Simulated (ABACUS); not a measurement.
# Band-structure run of BaF$_{2}$ (part 1 of 2)

- system: BaF$_{2}$ (P6₃/mmc, 6 atoms in the cell)
- method: Kohn-Sham DFT of a periodic cell, r2SCAN, SG15 ONCV 1.2 PBE, no spin polarisation (ABACUS 3.10.1)

The structure derives from a Materials Project entry.

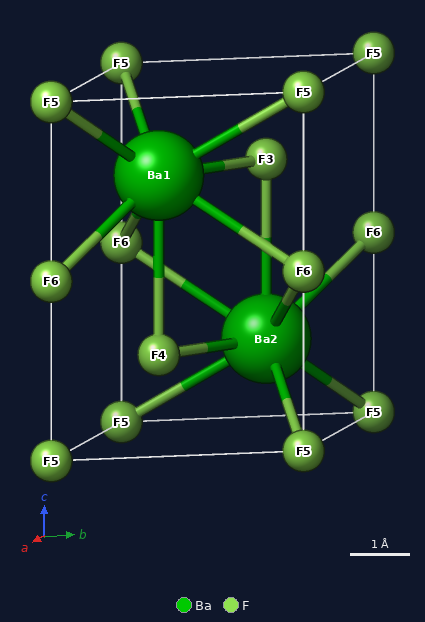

Fig. 1: The input geometry (ball-and-stick view of the cell of the calculation, seen slightly off an axis; atoms are numbered from 1 in the order of the input). An atom can appear more than once, as a periodic image.

The input
```python
"""ABACUS run from a structure file: ASE reads it, the script writes STRU, KPT and INPUT."""
import re
import subprocess
from ase.io import read
from ase.units import Bohr

atoms = read("POSCAR")
atoms = atoms[(-atoms.numbers).argsort(kind="stable")]  # ABACUS lists atoms element by element
pseudo = {'Ba': 'Ba_ONCV_PBE-1.2.upf', 'F': 'F_ONCV_PBE-1.2.upf'}
orbital = {}
magmoms = None
kmesh = [4, 4, 3]
params = {
    'suffix': 'BaF2',
    'calculation': 'scf',
    'basis_type': 'pw',
    'pseudo_dir': './',
    'symmetry': 1,
    'dft_functional': 'MGGA_X_R2SCAN+MGGA_C_R2SCAN',
    'ecutwfc': 97,
    'pseudo_rcut': 7,
    'nspin': 1,
    'nbands': 35,
    'ks_solver': 'dav',
    'smearing_method': 'fd',
    'smearing_sigma': 0.00367493,
    'scf_thr': 1e-08,
    'scf_nmax': 100,
    'mixing_type': 'broyden',
    'mixing_beta': 0.7,
    'cal_force': 1,
    'cal_stress': 1,
    'mixing_tau': 1,
    'out_chg': 1,
    'kpar': 4,
}

symbols = atoms.get_chemical_symbols()
elements = list(dict.fromkeys(symbols))
lines = ["ATOMIC_SPECIES"] + [f"{e} {atoms.get_masses()[symbols.index(e)]:.4f} {pseudo[e]}" for e in elements]
if orbital:
    lines += ["", "NUMERICAL_ORBITAL"] + [orbital[e] for e in elements]
lines += ["", "LATTICE_CONSTANT", f"{1 / Bohr:.10f}", "", "LATTICE_VECTORS"]
lines += [" ".join(f"{x:.10f}" for x in v) for v in atoms.cell]
lines += ["", "ATOMIC_POSITIONS", "Direct"]
for e in elements:
    lines += ["", e, "0.0", str(symbols.count(e))]
    for i, p in enumerate(atoms.get_scaled_positions(wrap=False)):
        if symbols[i] == e:
            mag = "" if magmoms is None else " mag " + " ".join(str(x) for x in (magmoms[i] if isinstance(magmoms[i], list) else [magmoms[i]]))
            lines.append(" ".join(f"{x:.10f}" for x in p) + " 1 1 1" + mag)
open("STRU", "w").write("\n".join(lines) + "\n")
open("KPT", "w").write("K_POINTS\n0\nGamma\n%d %d %d 0 0 0\n" % tuple(kmesh))
open("INPUT", "w").write("INPUT_PARAMETERS\n" + "".join(f"{k:<20s}{v}\n" for k, v in params.items()))

done = subprocess.run(['mpirun', '-np', '4', 'abacus'])
if done.returncode:
    raise SystemExit(done.returncode)
log = open("OUT.BaF2/running_scf.log").read()
print("final energy (eV):", re.findall(r"FINAL_ETOT_IS (\S+)", log))
```

File POSCAR
```
BaF2
1.0
    4.4553904660      0.0000000000      0.0000000000
   -2.2276952330      3.8584813274      0.0000000000
    0.0000000000      0.0000000000      6.2166700000
Ba F
2 4
Direct
    0.6666666667      0.3333333333      0.7500000000
    0.3333333333      0.6666666667      0.2500000000
    0.3333333333      0.6666666667      0.7500000000
    0.6666666667      0.3333333333      0.2500000000
    0.0000000000      0.0000000000      0.0000000000
    0.0000000000      0.0000000000      0.5000000000
```

File INPUT
```
INPUT_PARAMETERS
suffix              BaF2
calculation         scf
basis_type          pw
pseudo_dir          ./
symmetry            1
dft_functional      MGGA_X_R2SCAN+MGGA_C_R2SCAN
ecutwfc             97
pseudo_rcut         7
nspin               1
nbands              35
ks_solver           dav
smearing_method     fd
smearing_sigma      0.00367493
scf_thr             1e-08
scf_nmax            100
mixing_type         broyden
mixing_beta         0.7
cal_force           1
cal_stress          1
mixing_tau          1
out_chg             1
kpar                4
```

File STRU
```
ATOMIC_SPECIES
Ba 137.3270 Ba_ONCV_PBE-1.2.upf
F 18.9984 F_ONCV_PBE-1.2.upf

LATTICE_CONSTANT
1.8897261258

LATTICE_VECTORS
4.4553904660 0.0000000000 0.0000000000
-2.2276952330 3.8584813274 0.0000000000
0.0000000000 0.0000000000 6.2166700000

ATOMIC_POSITIONS
Direct

Ba
0.0
2
0.6666666667 0.3333333333 0.7500000000 1 1 1
0.3333333333 0.6666666667 0.2500000000 1 1 1

F
0.0
4
0.3333333333 0.6666666667 0.7500000000 1 1 1
0.6666666667 0.3333333333 0.2500000000 1 1 1
0.0000000000 0.0000000000 0.0000000000 1 1 1
0.0000000000 0.0000000000 0.5000000000 1 1 1
```

File KPT
```
K_POINTS
0
Gamma
4 4 3 0 0 0
```

Run as:
```bash
OMP_NUM_THREADS=1 python run_abacus.py > log
```

What the program printed
```
ABACUS v3.10.1

               Atomic-orbital Based Ab-initio Computation at UStc

 ------------------------------------------------------------------------------------

 READING GENERAL INFORMATION
                           global_out_dir = OUT.BaF2/
                           global_in_card = INPUT
                               pseudo_dir = ./
                              orbital_dir =
                                    DSIZE = 4
                                    GSIZE = 1

 READING UNITCELL INFORMATION
                                    ntype = 2
                  lattice constant (Bohr) = 1.88973
              lattice constant (Angstrom) = 1

 READING ATOM TYPE 1
                               atom label = Ba
                      L=0, number of zeta = 1
                      L=1, number of zeta = 1
                      L=2, number of zeta = 1
             number of atom for this type = 2

 READING ATOM TYPE 2
                               atom label = F
                      L=0, number of zeta = 1
                      L=1, number of zeta = 1
                      L=2, number of zeta = 1
             number of atom for this type = 4

                        TOTAL ATOM NUMBER = 6
DIRECT COORDINATES
    atom                   x                   y                   z     mag                  vx                  vy                  vz
taud_Ba1            0.6666666667        0.3333333333        0.7500000000  0.0000        0.0000000000        0.0000000000        0.0000000000
taud_Ba2            0.3333333333        0.6666666667        0.2500000000  0.0000        0.0000000000        0.0000000000        0.0000000000
taud_F1            0.3333333333        0.6666666667        0.7500000000  0.0000        0.0000000000        0.0000000000        0.0000000000
taud_F2            0.6666666667        0.3333333333        0.2500000000  0.0000        0.0000000000        0.0000000000        0.0000000000
taud_F3            0.0000000000        0.0000000000        0.0000000000  0.0000        0.0000000000        0.0000000000        0.0000000000
taud_F4            0.0000000000        0.0000000000        0.5000000000  0.0000        0.0000000000        0.0000000000        0.0000000000

                          Volume (Bohr^3) = 721.201
                             Volume (A^3) = 106.871

 Lattice vectors: (Cartesian coordinate: in unit of a_0)
             +4.45539                  +0                  +0
              -2.2277            +3.85848                  +0
                   +0                  +0            +6.21667
 Reciprocal vectors: (Cartesian coordinate: in unit of 2 pi/a_0)
            +0.224447           +0.129585                  -0
                   -0           +0.259169                  -0
                   +0                  -0           +0.160858
 The esolver type has been set to : ksdft_pw

                PAO radial cut off (Bohr) = 7

 Read in pseudopotential file is Ba_ONCV_PBE-1.2.upf
                     pseudopotential type = NC
          exchange-correlation functional = PBE
                 nonlocal core correction = 0
                        valence electrons = 10
                                     lmax = 3
                           number of zeta = 0
                     number of projectors = 8
                           L of projector = 0
                           L of projector = 0
                           L of projector = 1
                           L of projector = 1
                           L of projector = 2
                           L of projector = 2
                           L of projector = 3
                           L of projector = 3
 XC functional updated to : MGGA_X_R2SCAN+MGGA_C_R2SCAN
          exchange-correlation functional = MGGA_X_R2SCAN+MGGA_C_R2SCAN
                PAO radial cut off (Bohr) = 7

 Read in pseudopotential file is F_ONCV_PBE-1.2.upf
                     pseudopotential type = NC
          exchange-correlation functional = PBE
                 nonlocal core correction = 0
                        valence electrons = 7
                                     lmax = 1
                           number of zeta = 0
                     number of projectors = 4
                           L of projector = 0
                           L of projector = 0
                           L of projector = 1
                           L of projector = 1
 XC functional updated to : MGGA_X_R2SCAN+MGGA_C_R2SCAN
          exchange-correlation functional = MGGA_X_R2SCAN+MGGA_C_R2SCAN
     initial pseudo atomic orbital number = 0

 SETUP THE ELECTRONS NUMBER
            electron number of element Ba = 10
      total electron number of element Ba = 20
             electron number of element F = 7
       total electron number of element F = 28
            AUTOSET number of electrons:  = 48
                           occupied bands = 24
                                   NBANDS = 35
                                   NLOCAL = 54

%%%%%%%%%%%%%%%%%%%%%%%%%%%%%%%%%%%%%%%%%%%%%%%%%%%%%%%%%%%%%%%%%%%%%%%%%%%%%%%%%%%%%%%%%%%%%%%%%%%%%%%%%%
 Warning: the number of valence electrons in pseudopotential > 2 for Ba: [Xe] 6s2
 Pseudopotentials with additional electrons can yield (more) accurate outcomes, but may be less efficient.
 If you're confident that your chosen pseudopotential is appropriate, you can safely ignore this warning.
%%%%%%%%%%%%%%%%%%%%%%%%%%%%%%%%%%%%%%%%%%%%%%%%%%%%%%%%%%%%%%%%%%%%%%%%%%%%%%%%%%%%%%%%%%%%%%%%%%%%%%%%%%

 SETUP THE PLANE WAVE BASIS
 energy cutoff for charge/potential (unit:Ry) = 388
            fft grid for charge/potential = [ 54, 54, 75 ]
                        fft grid division = [ 1, 1, 1 ]
        big fft grid for charge/potential = [ 54, 54, 75 ]
                                     nbxx = 218700
                                     nrxx = 218700

 SETUP PLANE WAVES FOR CHARGE/POTENTIAL
                    number of plane waves = 93151
                         number of sticks = 1891

 PARALLEL PW FOR CHARGE/POTENTIAL
     PROC   COLUMNS(POT)             PW
        1           1891          93151
 --------------- sum -------------------
        1           1891          93151
                            number of |g| = 4011
                                  max |g| = 35.0965
                                  min |g| = 0

----------- Double Check Mixing Parameters Begin ------------
mixing_type: broyden
mixing_beta: 0.7
mixing_gg0: 1
mixing_gg0_min: 0.1
mixing_ndim: 8
----------- Double Check Mixing Parameters End ------------

 LATTICE VECTORS: (CARTESIAN COORDINATE: IN UNIT OF A0)
             +4.45539                  +0                  +0
              -2.2277            +3.85848                  +0
                   +0                  +0            +6.21667
                       right hand lattice = 1
                                   NORM_A = 4.45539
                                   NORM_B = 4.45539
                                   NORM_C = 6.21667
                           ALPHA (DEGREE) = 90
                           BETA  (DEGREE) = 90
                           GAMMA (DEGREE) = 120

 The lattice vectors have been changed (STRU_SIMPLE.cif)

(for optimal symmetric configuration:)
                             BRAVAIS TYPE = 4
                     BRAVAIS LATTICE NAME = 04. Hexagonal cell
                                    ibrav = 4
                                    IBRAV = 4
                                  BRAVAIS = HEXAGONAL CELL
                       LATTICE CONSTANT A = 4.45539
                                C/A RATIO = 1.39531
Original cell was already a primitive cell.
                        ROTATION MATRICES = 24
              PURE POINT GROUP OPERATIONS = 12
                   SPACE GROUP OPERATIONS = 24
                                       C2 = 3
                                       C3 = 2
                                       C4 = 0
                                       C6 = 0
                                       S1 = 3
                                       S3 = 0
                                       S4 = 0
                                       S6 = 2
                              POINT GROUP = D_3d
                                       C2 = 7
                                       C3 = 2
                                       C4 = 0
                                       C6 = 2
                                       S1 = 7
                                       S3 = 2
                                       S4 = 0
                                       S6 = 2
               POINT GROUP IN SPACE GROUP = D_6h

 SETUP K-POINTS
                                    nspin = 1
                   Input type of k points = Monkhorst-Pack(Gamma)
                                   nkstot = 48
                       right hand lattice = 1
(for reciprocal lattice: )
                             BRAVAIS TYPE = 4
                     BRAVAIS LATTICE NAME = 04. Hexagonal cell
                                    ibrav = 4
                       right hand lattice = 1
(for k-lattice: )
                             BRAVAIS TYPE = 4
                     BRAVAIS LATTICE NAME = 04. Hexagonal cell
                                    ibrav = 4
                       right hand lattice = 1
                        ROTATION MATRICES = 24
                               nkstot_ibz = 8
K-POINTS REDUCTION ACCORDING TO SYMMETRY
     IBZ    DIRECT_X    DIRECT_Y    DIRECT_Z  WEIGHT  ibz2bz
       1  0.00000000  0.00000000  0.00000000  0.0208       0
       2 -0.25000000  0.25000000  0.00000000  0.1250       1
       3  0.50000000  0.50000000  0.00000000  0.0625       2
       4  0.50000000  0.25000000  0.00000000  0.1250       5
       5  0.00000000  0.00000000  0.33333333  0.0417      16
       6 -0.25000000  0.25000000  0.33333333  0.2500      17
       7  0.50000000  0.50000000  0.33333333  0.1250      18
       8  0.50000000  0.25000000  0.33333333  0.2500      21

                               nkstot now = 8
[... K-POINTS DIRECT COORDINATES: 8 rows ...]

           k-point number in this process = 2
       minimum distributed K point number = 2
[... stars of the k points ...]

[... K-POINTS CARTESIAN COORDINATES: 2 rows ...]

[... K-POINTS DIRECT COORDINATES: 2 rows ...]

 SETUP PLANE WAVES FOR WAVE FUNCTIONS
     energy cutoff for wavefunc (unit:Ry) = 97
              fft grid for wave functions = [ 54, 54, 75 ]
                    number of plane waves = 12391
                         number of sticks = 499

 PARALLEL PW FOR WAVE FUNCTIONS
     PROC   COLUMNS(POT)             PW
        1            499          12391
 --------------- sum -------------------
        1            499          12391
```
